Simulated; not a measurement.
# LaN3F: one candidate of a structure search

Aim: relax a trial structure of LaN3F and see where it ends.

Computed with an electronic-structure code (DFT PBE, scalar-relativistic, plane waves, PAW, unless a step's input says otherwise).

**1. Starting point**

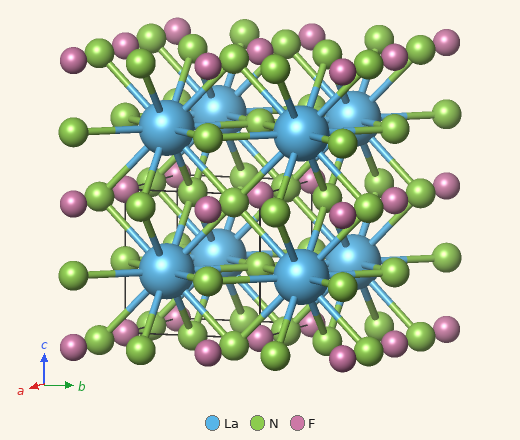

The starting structure, seen slightly off an axis (lanthanum blue, nitrogen green, fluorine pink). 2×2×2 cells are drawn. Atoms on the faces are drawn again on the opposite ones.

As a file:

```cif
data_structure
_symmetry_space_group_name_H-M 'P 1'
_symmetry_Int_Tables_number 1
_cell_length_a 3.9025
_cell_length_b 3.9025
_cell_length_c 3.9025
_cell_angle_alpha 90.000
_cell_angle_beta 90.000
_cell_angle_gamma 90.000
_cell_volume 59.43
loop_
_atom_site_label
_atom_site_type_symbol
_atom_site_fract_x
_atom_site_fract_y
_atom_site_fract_z
_atom_site_occupancy
La1 La 0.50000 0.50000 0.50000 1
N1 N 0.50000 0.00000 0.00000 1
N2 N 0.00000 0.50000 0.00000 1
N3 N 0.00000 0.00000 0.50000 1
F1 F 0.00000 0.00000 0.00000 1
```

The cell is invented: species swapped into a database cell of KWO3 (Pm-3m, No. 221), with La on the K sites, F on the W sites and N on the O sites. The dimensions are guesses.

**2. The guess as it stands, on a coarse mesh**

Contents of input.yaml:

```yaml
crystal:
  lattice:
    - [3.90246297, 0.0, 0.0]
    - [0.0, 3.90246297, 0.0]
    - [0.0, 0.0, 3.90246297]
  atoms:
    - { symbol: La, position: [0.5, 0.5, 0.5] }
    - { symbol: "N", position: [0.5, 0.0, 0.0] }
    - { symbol: "N", position: [0.0, 0.5, 0.0] }
    - { symbol: "N", position: [0.0, 0.0, 0.5] }
    - { symbol: F, position: [0.0, 0.0, 0.0] }
basis:
  ecutwfc: 420
kpoints:
  mp_grid: { grid: [4, 4, 4] }
hamiltonian:
  xc: pbe
scf:
  occupations: { method: gaussian, width: 0.1 }
  lower_state_search: "off"
output:
  forces: true
  stress: true
  eigenvalues: true
```

The run is started by

```
$ dft run input.yaml --threads 1 --pin off --max-ram 2560MiB --backend cpu --events-out ev --progress --plain --runs-dir out
```

Output (excerpt; [...] marks lines left out):

```text
[...]
SCF converged after 7 iterations
Free energy (F): -8201.496189 eV
[...]
E sigma→0 (E₀):  -8201.483880 eV
Entropy (-TS):   -0.024617 eV (-4.923 meV/atom)
Fermi energy:    9.644493 eV
[...]
--- Forces (eV/Å), atoms counted from 1 ---
  atom   1  La     0.00000000    -0.00000000    -0.00000000
  atom   2  N     -0.00000000    -0.00000000     0.00000000
  atom   3  N      0.00000000    -0.00000000     0.00000000
  atom   4  N      0.00000000    -0.00000000     0.00000000
  atom   5  F     -0.00000000    -0.00000000     0.00000000
[...]
--- Stress (GPa, compression-positive) ---
        2.782698       0.000000       0.000000
       -0.000000       2.782698       0.000000
        0.000000       0.000000       2.782698
  P = ⅓ Tr σ = 2.7827 GPa (27.827 kbar)
--- Band table (eV; the first three rows and the last of 10) ---
  k-point 0: bands = ["-20.9394", "-15.1366", "-4.5415", "-4.5415", "-4.5415", "-3.1328", "-2.1315", "-2.1315", "2.0774", "2.0774", "2.0774", "8.8785", "8.8785", "8.8785", "9.3570", "9.3570", "9.3570", "12.5246", "12.5246", "12.5246", "13.1669", "13.1669"]
[...]
```

Wall time 1.3 s (1 thread of Intel Xeon at 2.70GHz, shared host); peak memory 0.33 GiB.

Read-out: pressure 2.8 GPa, largest force 0.00 eV/Å, gap on this mesh none (metal). The relaxation goes to the converged mesh at once.

**3. Full relaxation**

input.yaml, as its differences from that of step 2:

```diff
@@ -14,3 +14,3 @@
 kpoints:
-  mp_grid: { grid: [4, 4, 4] }
+  mp_grid: { grid: [10, 10, 10] }
 hamiltonian:
@@ -19,3 +19,2 @@
   occupations: { method: gaussian, width: 0.1 }
-  lower_state_search: "off"
 output:
@@ -24 +23,6 @@
   eigenvalues: true
+relax:
+  adjacent_minimum: "off"
+  f_tol: 0.01
+  max_steps: 80
+  cell: { stress_tol: 0.05 }
```

The run is started by

```
$ dft run input.yaml --threads 1 --pin off --max-ram 2560MiB --backend cpu --events-out ev --progress --plain --runs-dir out
```

Output:

```text
Warning: RAYON_NUM_THREADS=1 ignored (pool sized by the plan → 1); use --threads N
Engine: dft, x86_64-unknown-linux-gnu
Pseudopotentials: kind: paw
Pseudopotential: La, paw, valence charge 11, recommended cutoff 420 eV (normal), La.paw
Pseudopotential: N, paw, valence charge 5, recommended cutoff 420 eV (normal), N.paw
Pseudopotential: F, paw, valence charge 7, recommended cutoff 420 eV (normal), F.paw
Functional definition: PBE
  parameter kappa = 0.804
  parameter beta = 0.06672455060314922
  exchange = pbe_x(kappa = kappa, mu = beta*pi^2/3)
  correlation = pbe_c(beta = beta)
Crystal: 5 atoms, lattice volume = 59.431 Å³
Basis set: ecut = 420 eV, 1189 PW (Γ), exchange–correlation on 54×54×54 points (8 copies of the dense FFT grid, shifted against one another)
Bands: 22, of which v1, the nominal top of the filled ones, is band 17 counted from 1 (16 counted from 0)
Symmetry: 48 space group operations
Space group: Pm-3m (ITA 221), of the structure as read, at distance tolerance 3.9e-5 Å
k-points: 56 of 1000
Non-local potential: La, projectors of the file, l = 0: 3, l = 1: 2, l = 2: 2, l = 3: 3
Non-local potential: N, projectors of the file, l = 0: 2, l = 1: 2, l = 2: 1
Non-local potential: F, projectors of the file, l = 0: 2, l = 1: 2, l = 2: 1
PAW form: soft (Blöchl's): semilocal exchange-correlation on the pseudo side does not see the compensation charge
PAW one-centre angular grid: La, 590 points (default); XC on 64 Gauss nodes
PAW one-centre angular grid: N, 110 points (default); XC on 64 Gauss nodes
PAW one-centre angular grid: F, 110 points (default); XC on 64 Gauss nodes
Initial density: superposition of atomic densities (neutral atoms: chi_scale 0, normalization atom), corrected by the library's trained network
Initial wavefunctions: pseudopotential atomic-orbital guess
Functional: x = pbe(κ = 0.804, μ = 0.2195149727645171), c = pbe(β = 0.06672455060314922)
SCF iter   1: F=—  HF=-8201.437348 eV  |F-HF|=—  |Δ(HF+E_count)|=         —  Δρ=1.19e-2  dr2=5.82e-2  ethr=1.77e-3  ⟨swp⟩=3.9  Hψ=4805  notcnv=0
preconditioner: auto → Kerker (q_TF=auto, 2.473 Å⁻¹)  [metal: Δε(μ)=0.029 eV  Ē_g=10.864 eV  σ=0.100 eV  W_gap=0.16  n_scr=18 (ndim 8)  ℏωp=26.8 eV  f_vac=0.000  D(μ)=4.35/eV (n_scr^D=56)]
SCF iter   2: F=—  HF=-8201.430613 eV  |F-HF|=—  |Δ(HF+E_count)|=   6.74e-3  Δρ=4.86e-3  dr2=1.11e-2  ethr=1.76e-4  ⟨swp⟩=1.9  Hψ=1783  notcnv=0
SCF iter   3: F=—  HF=-8201.429658 eV  |F-HF|=—  |Δ(HF+E_count)|=   9.55e-4  Δρ=7.45e-4  dr2=2.00e-4  ethr=3.37e-5  ⟨swp⟩=2.6  Hψ=1989  notcnv=0
SCF iter   4: F=—  HF=-8201.429714 eV  |F-HF|=—  |Δ(HF+E_count)|=   5.60e-5  Δρ=1.21e-4  dr2=1.30e-5  ethr=6.07e-7  ⟨swp⟩=2.4  Hψ=1994  notcnv=0
SCF iter   5: F=—  HF=-8201.429534 eV  |F-HF|=—  |Δ(HF+E_count)|=   1.80e-4  Δρ=6.36e-5  dr2=2.05e-6  ethr=3.95e-8  ⟨swp⟩=2.0  Hψ=2073  notcnv=0
SCF iter   6: F=—  HF=-8201.429534 eV  |F-HF|=—  |Δ(HF+E_count)|=   4.19e-7  Δρ=1.59e-5  dr2=2.50e-7  ethr=6.22e-9  ⟨swp⟩=2.4  Hψ=1947  notcnv=0
SCF iter   7: F=-8201.429534 eV  HF=-8201.429534 eV  |F-HF|=6.09e-9  |Δ(HF+E_count)|=   8.13e-9  Δρ=4.99e-6  dr2=1.78e-8  ethr=3.03e-10  ⟨swp⟩=6.9  Hψ=5046  notcnv=0
SCF 1 converged in 7 iterations: F = -8201.429534 eV  dr2 = 1.78e-8
relax step   1: F+E_penalty+E_count = -8201.42953417 eV  Δ(F+E_penalty+E_count) = +0.000e0 eV  max|allowed force component| = 4.792e-30 eV/Å  Δτ_max = 0.0000 Å  P = +2.943 GPa  Ω = 59.431 Å³  (7 SCF iters, dr2 threshold 1.00e-7 eV, accepted)
Crystal: 5 atoms, lattice volume = 61.181 Å³
Basis set: ecut = 420 eV, 1213 PW (Γ), exchange–correlation on 54×54×54 points (8 copies of the dense FFT grid, shifted against one another)
Initial density: handed on by an earlier stage of this run
Initial wavefunctions: those handed on with the density
iter 1 solved again at ethr=2.88e-4 eV; its pass at ethr=3.10e-3 eV (dr2=9.52e-2 eV) is discarded
SCF iter   1: F=—  HF=-8201.454251 eV  |F-HF|=—  |Δ(HF+E_count)|=         —  Δρ=1.09e-2  dr2=9.79e-2  ethr=2.88e-4  ⟨swp⟩=1.0  Hψ=8603  notcnv=0
preconditioner: auto → Kerker (q_TF=auto, 2.462 Å⁻¹)  [metal: Δε(μ)=0.026 eV  Ē_g=10.752 eV  σ=0.100 eV  W_gap=0.14  n_scr=18 (ndim 8)  ℏωp=26.4 eV  f_vac=0.000  D(μ)=5.48/eV (n_scr^D=80)]
SCF iter   2: F=—  HF=-8201.441043 eV  |F-HF|=—  |Δ(HF+E_count)|=   1.32e-2  Δρ=5.19e-3  dr2=3.16e-2  ethr=2.88e-4  ⟨swp⟩=1.8  Hψ=1328  notcnv=0
SCF iter   3: F=—  HF=-8201.433591 eV  |F-HF|=—  |Δ(HF+E_count)|=   7.45e-3  Δρ=1.23e-3  dr2=1.87e-3  ethr=9.59e-5  ⟨swp⟩=1.2  Hψ=1242  notcnv=0
SCF iter   4: F=—  HF=-8201.433092 eV  |F-HF|=—  |Δ(HF+E_count)|=   4.99e-4  Δρ=3.60e-4  dr2=5.28e-5  ethr=5.65e-6  ⟨swp⟩=2.3  Hψ=2134  notcnv=0
SCF iter   5: F=—  HF=-8201.432979 eV  |F-HF|=—  |Δ(HF+E_count)|=   1.13e-4  Δρ=9.31e-5  dr2=5.72e-6  ethr=1.60e-7  ⟨swp⟩=2.0  Hψ=2069  notcnv=0
SCF iter   6: F=-8201.432981 eV  HF=-8201.432980 eV  |F-HF|=1.64e-7  |Δ(HF+E_count)|=   1.20e-6  Δρ=2.45e-5  dr2=3.34e-7  ethr=1.52e-9  ⟨swp⟩=5.4  Hψ=6148  notcnv=0
SCF 2 converged in 6 iterations: F = -8201.432981 eV  dr2 = 3.34e-7
relax step   2: F+E_penalty+E_count = -8201.43298058 eV  Δ(F+E_penalty+E_count) = -3.446e-3 eV  max|allowed force component| = 1.746e-29 eV/Å  Δτ_max = 0.0000 Å  P = -0.937 GPa  Ω = 61.181 Å³  energy of the carried Pulay correction = -7.024e-3 eV  (6 SCF iters, dr2 threshold 5.00e-7 eV, accepted)
Crystal: 5 atoms, lattice volume = 60.749 Å³
iter 1 solved again at ethr=1.68e-5 eV; its pass at ethr=3.10e-3 eV (dr2=5.53e-3 eV) is discarded
SCF iter   1: F=—  HF=-8201.437341 eV  |F-HF|=—  |Δ(HF+E_count)|=         —  Δρ=2.61e-3  dr2=5.59e-3  ethr=1.68e-5  ⟨swp⟩=1.0  Hψ=7325  notcnv=0
preconditioner: auto → Kerker (q_TF=auto, 2.464 Å⁻¹)  [metal: Δε(μ)=0.031 eV  Ē_g=10.723 eV  σ=0.100 eV  W_gap=0.17  n_scr=18 (ndim 8)  ℏωp=26.5 eV  f_vac=0.000  D(μ)=4.44/eV (n_scr^D=56)]
SCF iter   2: F=—  HF=-8201.436610 eV  |F-HF|=—  |Δ(HF+E_count)|=   7.32e-4  Δρ=1.30e-3  dr2=1.89e-3  ethr=1.68e-5  ⟨swp⟩=1.0  Hψ=1232  notcnv=0
SCF iter   3: F=—  HF=-8201.436162 eV  |F-HF|=—  |Δ(HF+E_count)|=   4.48e-4  Δρ=2.97e-4  dr2=1.09e-4  ethr=5.73e-6  ⟨swp⟩=1.0  Hψ=1234  notcnv=0
SCF iter   4: F=—  HF=-8201.436004 eV  |F-HF|=—  |Δ(HF+E_count)|=   1.58e-4  Δρ=1.02e-4  dr2=3.84e-6  ethr=3.30e-7  ⟨swp⟩=2.9  Hψ=2184  notcnv=0
iter 5 did not close the SCF: its close was put off for the readings that it lacked (scf_convergence_deferred on its scf_iter line)
SCF iter   5: F=-8201.436004 eV  HF=-8201.436004 eV  |F-HF|=8.55e-8  |Δ(HF+E_count)|=   8.38e-9  Δρ=2.18e-5  dr2=3.12e-7  ethr=1.16e-8  ⟨swp⟩=2.8  Hψ=2128  notcnv=0
SCF iter   6: F=-8201.436004 eV  HF=-8201.436004 eV  |F-HF|=1.00e-8  |Δ(HF+E_count)|=   4.39e-8  Δρ=6.86e-6  dr2=1.92e-8  ethr=9.46e-10  ⟨swp⟩=2.4  Hψ=4248  notcnv=0
SCF 3 converged in 6 iterations: F = -8201.436004 eV  dr2 = 1.92e-8
relax step   3: F+E_penalty+E_count = -8201.43600420 eV  Δ(F+E_penalty+E_count) = -3.024e-3 eV  max|allowed force component| = 2.143e-30 eV/Å  Δτ_max = 0.0000 Å  P = -0.028 GPa  Ω = 60.749 Å³  energy of the carried Pulay correction = -5.309e-3 eV  (6 SCF iters, dr2 threshold 5.00e-7 eV, accepted)
Initial wavefunctions: pseudopotential atomic-orbital guess (no wavefunctions were taken with the density)
iter 1 solved again at ethr=1.07e-8 eV; its pass at ethr=3.10e-3 eV (dr2=3.54e-6 eV) is discarded
SCF iter   1: F=—  HF=-8201.442177 eV  |F-HF|=—  |Δ(HF+E_count)|=         —  Δρ=1.91e-4  dr2=3.82e-6  ethr=1.07e-8  ⟨swp⟩=3.3  Hψ=8607  notcnv=0
preconditioner: auto → Kerker (q_TF=auto, 2.464 Å⁻¹)  [metal: Δε(μ)=0.028 eV  Ē_g=10.735 eV  σ=0.100 eV  W_gap=0.16  n_scr=18 (ndim 8)  ℏωp=26.5 eV  f_vac=0.000  D(μ)=4.61/eV (n_scr^D=56)]
SCF iter   2: F=—  HF=-8201.442054 eV  |F-HF|=—  |Δ(HF+E_count)|=   1.23e-4  Δρ=8.64e-5  dr2=5.83e-7  ethr=1.07e-8  ⟨swp⟩=2.0  Hψ=2117  notcnv=0
SCF iter   3: F=—  HF=-8201.442055 eV  |F-HF|=—  |Δ(HF+E_count)|=   1.87e-6  Δρ=2.32e-5  dr2=8.26e-8  ethr=1.77e-9  ⟨swp⟩=2.0  Hψ=2104  notcnv=0
SCF iter   4: F=—  HF=-8201.442056 eV  |F-HF|=—  |Δ(HF+E_count)|=   1.47e-7  Δρ=2.78e-6  dr2=4.12e-9  ethr=2.50e-10  ⟨swp⟩=2.6  Hψ=1955  notcnv=0
SCF iter   5: F=—  HF=-8201.442056 eV  |F-HF|=—  |Δ(HF+E_count)|=  5.04e-10  Δρ=7.49e-7  dr2=7.96e-10  ethr=1.25e-11  ⟨swp⟩=2.2  Hψ=1968  notcnv=0
SCF iter   6: F=—  HF=-8201.442056 eV  |F-HF|=—  |Δ(HF+E_count)|=  7.64e-11  Δρ=3.43e-7  dr2=8.00e-11  ethr=2.41e-12  ⟨swp⟩=2.2  Hψ=1674  notcnv=0
SCF iter   7: F=-8201.442056 eV  HF=-8201.442056 eV  |F-HF|=1.82e-12  |Δ(HF+E_count)|=  3.64e-12  Δρ=6.97e-8  dr2=1.28e-12  ethr=1.00e-12  ⟨swp⟩=4.0  Hψ=4114  notcnv=0
SCF 4 converged in 7 iterations: F = -8201.442056 eV  dr2 = 1.28e-12
relax step   4: F+E_penalty+E_count = -8201.44205552 eV  Δ(F+E_penalty+E_count) = -6.051e-3 eV  max|allowed force component| = 2.616e-30 eV/Å  Δτ_max = 0.0000 Å  P = +0.141 GPa  Ω = 60.749 Å³  stress off target by 1.41e-1 GPa  SCF on the basis re-selected at this cell (its energy is not comparable with the rows above)  (7 SCF iters)
basis re-selected at this cell: Δ(F+E_penalty+E_count) = -6.051e-3 eV, ΔP = +0.169 GPa vs the last step (what re-selecting the basis moved, of the pressure what is left beyond the Pulay correction that the steps carried, after the strain that the cell walked since its last selection, with what the two solves' SCF thresholds leave and, on support functions, any second-order correction that the steps lacked; it is no measure of the basis error at this ecutwfc). This SCF's stress stands 1.41e-1 GPa from its target on what of the cell is left free (relax.cell.stress_tol is 5.00e-2 GPa) and its largest allowed force component is 2.62e-30 eV/Å (relax.f_tol is 1.00e-2 eV/Å): not within both, so this SCF does not close the relaxation
Crystal: 5 atoms, lattice volume = 60.816 Å³
iter 1 solved again at ethr=4.11e-7 eV; its pass at ethr=3.10e-3 eV (dr2=1.36e-4 eV) is discarded
SCF iter   1: F=—  HF=-8201.441976 eV  |F-HF|=—  |Δ(HF+E_count)|=         —  Δρ=4.09e-4  dr2=1.39e-4  ethr=4.11e-7  ⟨swp⟩=1.0  Hψ=7072  notcnv=0
preconditioner: auto → Kerker (q_TF=auto, 2.464 Å⁻¹)  [metal: Δε(μ)=0.027 eV  Ē_g=10.732 eV  σ=0.100 eV  W_gap=0.15  n_scr=18 (ndim 8)  ℏωp=26.5 eV  f_vac=0.000  D(μ)=4.65/eV (n_scr^D=56)]
SCF iter   2: F=—  HF=-8201.441958 eV  |F-HF|=—  |Δ(HF+E_count)|=   1.76e-5  Δρ=2.02e-4  dr2=4.61e-5  ethr=4.11e-7  ⟨swp⟩=1.0  Hψ=1232  notcnv=0
SCF iter   3: F=—  HF=-8201.441820 eV  |F-HF|=—  |Δ(HF+E_count)|=   1.38e-4  Δρ=4.18e-5  dr2=2.59e-6  ethr=1.40e-7  ⟨swp⟩=2.0  Hψ=1571  notcnv=0
SCF iter   4: F=—  HF=-8201.441820 eV  |F-HF|=—  |Δ(HF+E_count)|=   6.54e-7  Δρ=1.81e-5  dr2=1.18e-7  ethr=7.84e-9  ⟨swp⟩=2.1  Hψ=1680  notcnv=0
iter 5 did not close the SCF: its close was put off for the readings that it lacked (scf_convergence_deferred on its scf_iter line)
SCF iter   5: F=-8201.441820 eV  HF=-8201.441820 eV  |F-HF|=2.02e-9  |Δ(HF+E_count)|=   1.05e-8  Δρ=5.66e-6  dr2=1.08e-8  ethr=3.58e-10  ⟨swp⟩=2.4  Hψ=1994  notcnv=0
SCF iter   6: F=-8201.441820 eV  HF=-8201.441820 eV  |F-HF|=2.06e-10  |Δ(HF+E_count)|=   3.59e-9  Δρ=1.39e-6  dr2=5.14e-10  ethr=3.26e-11  ⟨swp⟩=1.9  Hψ=3962  notcnv=0
SCF 5 converged in 6 iterations: F = -8201.441820 eV  dr2 = 5.14e-10
relax step   5: F+E_penalty+E_count = -8201.44181961 eV  Δ(F+E_penalty+E_count) = +2.359e-4 eV  max|allowed force component| = 9.230e-30 eV/Å  Δτ_max = 0.0000 Å  P = +0.004 GPa  Ω = 60.816 Å³  energy of the carried Pulay correction = -2.659e-4 eV  (6 SCF iters, dr2 threshold 4.94e-8 eV, accepted)
iter 1 solved again at ethr=2.34e-9 eV; its pass at ethr=3.10e-3 eV (dr2=7.71e-7 eV) is discarded
SCF iter   1: F=—  HF=-8201.442123 eV  |F-HF|=—  |Δ(HF+E_count)|=         —  Δρ=3.04e-5  dr2=2.55e-7  ethr=2.34e-9  ⟨swp⟩=3.9  Hψ=8858  notcnv=0
preconditioner: auto → Kerker (q_TF=auto, 2.464 Å⁻¹)  [metal: Δε(μ)=0.027 eV  Ē_g=10.730 eV  σ=0.100 eV  W_gap=0.15  n_scr=18 (ndim 8)  ℏωp=26.5 eV  f_vac=0.000  D(μ)=4.62/eV (n_scr^D=56)]
SCF iter   2: F=—  HF=-8201.441998 eV  |F-HF|=—  |Δ(HF+E_count)|=   1.26e-4  Δρ=1.43e-5  dr2=5.46e-8  ethr=7.72e-10  ⟨swp⟩=2.0  Hψ=2135  notcnv=0
SCF iter   3: F=—  HF=-8201.441998 eV  |F-HF|=—  |Δ(HF+E_count)|=   3.17e-9  Δρ=9.71e-6  dr2=2.49e-8  ethr=1.66e-10  ⟨swp⟩=1.0  Hψ=1232  notcnv=0
SCF iter   4: F=—  HF=-8201.441998 eV  |F-HF|=—  |Δ(HF+E_count)|=   4.26e-9  Δρ=8.60e-7  dr2=1.07e-10  ethr=7.55e-11  ⟨swp⟩=2.4  Hψ=2071  notcnv=0
SCF iter   5: F=—  HF=-8201.441998 eV  |F-HF|=—  |Δ(HF+E_count)|=  1.27e-11  Δρ=4.55e-7  dr2=7.90e-11  ethr=1.00e-12  ⟨swp⟩=2.1  Hψ=1483  notcnv=0
SCF iter   6: F=—  HF=-8201.441998 eV  |F-HF|=—  |Δ(HF+E_count)|=  5.46e-12  Δρ=4.09e-7  dr2=5.27e-11  ethr=1.00e-12  ⟨swp⟩=1.0  Hψ=1232  notcnv=0
SCF iter   7: F=-8201.441998 eV  HF=-8201.441998 eV  |F-HF|=0.00e0  |Δ(HF+E_count)|=  7.28e-12  Δρ=1.93e-7  dr2=1.10e-11  ethr=1.00e-12  ⟨swp⟩=3.0  Hψ=3326  notcnv=0
SCF 6 converged in 7 iterations: F = -8201.441998 eV  dr2 = 1.10e-11
relax step   6: F+E_penalty+E_count = -8201.44199779 eV  Δ(F+E_penalty+E_count) = -1.782e-4 eV  max|allowed force component| = 4.049e-30 eV/Å  Δτ_max = 0.0000 Å  P = +0.008 GPa  Ω = 60.816 Å³  stress off target by 7.84e-3 GPa  SCF on the basis re-selected at this cell (its energy is not comparable with the rows above)  (7 SCF iters)
basis re-selected at this cell: Δ(F+E_penalty+E_count) = -1.782e-4 eV, ΔP = +0.003 GPa vs the last step (what re-selecting the basis moved, of the pressure what is left beyond the Pulay correction that the steps carried, after the strain that the cell walked since its last selection, with what the two solves' SCF thresholds leave and, on support functions, any second-order correction that the steps lacked; it is no measure of the basis error at this ecutwfc). This SCF's stress stands 7.84e-3 GPa from its target on what of the cell is left free (relax.cell.stress_tol is 5.00e-2 GPa) and its largest allowed force component is 4.05e-30 eV/Å (relax.f_tol is 1.00e-2 eV/Å): within both
SCF converged after 7 iterations
Free energy (F): -8201.441998 eV
Harris-Foulkes:  -8201.441998 eV  (|F-HF|=0.00e0)
Internal energy: -8201.418867 eV  (E = F + TS)
E sigma→0 (E₀):  -8201.430432 eV
Entropy (-TS):   -0.023131 eV (-4.626 meV/atom)
Fermi energy:    9.260897 eV
--- Per-component energies (eV) ---
  E_band       = -14.501395
  E_kinetic    = 760.769072
  E_local      = -1244.152474  (includes V_loc(G=0)·N_el)
  E_nonlocal   = 311.041610
  E_hartree    = 403.937232
  E_xc         = -392.050772
  E_vxc        = -469.106618  (∫ρ·V_xc dr)
  E_paw        = -5993.370468  (= ΣΔE_a)
  E_vpaw       = -180.929751  (= ΣTr[D̂ρ^β])
  E_aug_tail   = 0.002272  (compensation charges beyond the density's cutoff)
  E_ewald      = -2047.595340
  E_smearing   = -0.023131  (= −TS)
  E_closure    = 0.000000  (closes the sum)
  Σ components = -8201.441998   (vs F -8201.441998, Δ=0.00e0)
--- Forces (eV/Å), atoms counted from 1 ---
  atom   1  La     0.00000000     0.00000000     0.00000000
  atom   2  N      0.00000000    -0.00000000     0.00000000
  atom   3  N     -0.00000000     0.00000000    -0.00000000
  atom   4  N      0.00000000    -0.00000000     0.00000000
  atom   5  F     -0.00000000     0.00000000     0.00000000
  max |Σ_I F_I| component: 1.20e-29 eV/Å
--- Stress (GPa, compression-positive) ---
        0.007837       0.000000       0.000000
        0.000000       0.007837      -0.000000
        0.000000      -0.000000       0.007837
  P = ⅓ Tr σ = 0.0078 GPa (0.078 kbar)
--- Band table (eV; the first three rows and the last of 56) ---
  k-point 0: bands = ["-21.2797", "-15.4183", "-4.8730", "-4.8730", "-4.8730", "-3.4610", "-2.4620", "-2.4620", "1.8137", "1.8137", "1.8137", "8.5939", "8.5939", "8.5939", "9.0069", "9.0069", "9.0069", "12.0236", "12.0236", "12.0236", "12.8585", "12.8585"]
  k-point 1: bands = ["-21.2744", "-15.4155", "-5.0755", "-4.8612", "-4.8612", "-3.3885", "-2.4550", "-2.4510", "1.8104", "1.8104", "2.0848", "8.4247", "8.5209", "8.5209", "8.9045", "8.9409", "8.9409", "11.8014", "12.0153", "12.0153", "12.9700", "13.0466"]
  k-point 2: bands = ["-21.2605", "-15.4082", "-5.4693", "-4.8298", "-4.8298", "-3.4658", "-2.4220", "-2.2600", "1.8001", "1.8001", "2.7868", "8.0413", "8.3350", "8.3350", "8.6485", "8.7856", "8.7856", "11.1946", "11.9968", "11.9968", "13.1905", "13.3894"]
  k-point 55: bands = ["-21.1335", "-15.2629", "-5.3126", "-5.3126", "-5.3126", "-3.9428", "-3.9428", "-3.9428", "5.1208", "5.1208", "5.1208", "7.4782", "7.4782", "7.4782", "7.7813", "9.8112", "9.8112", "10.0294", "10.0294", "10.0294", "13.5053", "13.5053"]
--- Relaxed structure (4 steps of the walk, 4 accepted, 2 SCFs on fresh bases) ---
  F+E_penalty+E_count = -8201.44199779 eV   max|allowed force component| = 4.049e-30 eV/Å   (the final SCF, on the basis selected at the relaxed cell)
  cell:  # Å, volume = 60.8156 Å³
    - [3.9325275912394, 7.763905088311045e-34, -2.246918268451775e-34]
    - [7.763905088311045e-34, 3.9325275912394, 0.0]
    - [-2.246918268451775e-34, 0.0, 3.9325275912394]
  atoms:
    - { symbol: La, position: [0.49999999999999994, 0.49999999999999994, 0.49999999999999994] }
    - { symbol: N, position: [0.49999999999999994, 2.31335868756912e-37, 3.0844782499998426e-37] }
    - { symbol: N, position: [2.4675826000341283e-36, 0.49999999999999994, 1.5936470958350296e-36] }
    - { symbol: N, position: [2.4675826000339412e-36, 7.454155770875822e-37, 0.49999999999999994] }
    - { symbol: F, position: [1.480549560004021e-35, 4.883757229063589e-37, -4.626717374889847e-37] }
```

Wall time 29 s (1 thread of Intel Xeon at 2.70GHz, shared host); peak memory 0.41 GiB.

Step by step:

```
step  E - E(step 1) (eV/cell)  largest force component (eV/Å)  pressure (GPa)  volume (Å³)
   1                   0.0000                          0.0000            2.94        59.43
   2                  -0.0034                          0.0000           -0.94        61.18
   3                  -0.0065                          0.0000           -0.03        60.75
   4                  -0.0125                          0.0000            0.14        60.75
   5                  -0.0123                          0.0000            0.00        60.82
   6                  -0.0125                          0.0000            0.01        60.82
```

Step 1 is the start. Steps 4, 6 each repeat the geometry before them on a plane-wave basis chosen anew, so the energy can jump there without any move.

|  | before | after | change |
| --- | --- | --- | --- |
| a (Å) | 3.902 | 3.933 | +0.8 % |
| b (Å) | 3.902 | 3.933 | +0.8 % |
| c (Å) | 3.902 | 3.933 | +0.8 % |
| volume (Å³/atom) | 11.89 | 12.16 | +2.3 % |
| shortest distance (Å) | 1.951 | 1.966 | +0.8 % |
| space group (0.01 Å) | Pm-3m | Pm-3m | same |

Forces and stress were held to the start's 48 operations: a distortion of lower symmetry was not tested.

(Part 1 of 2 ends here.)
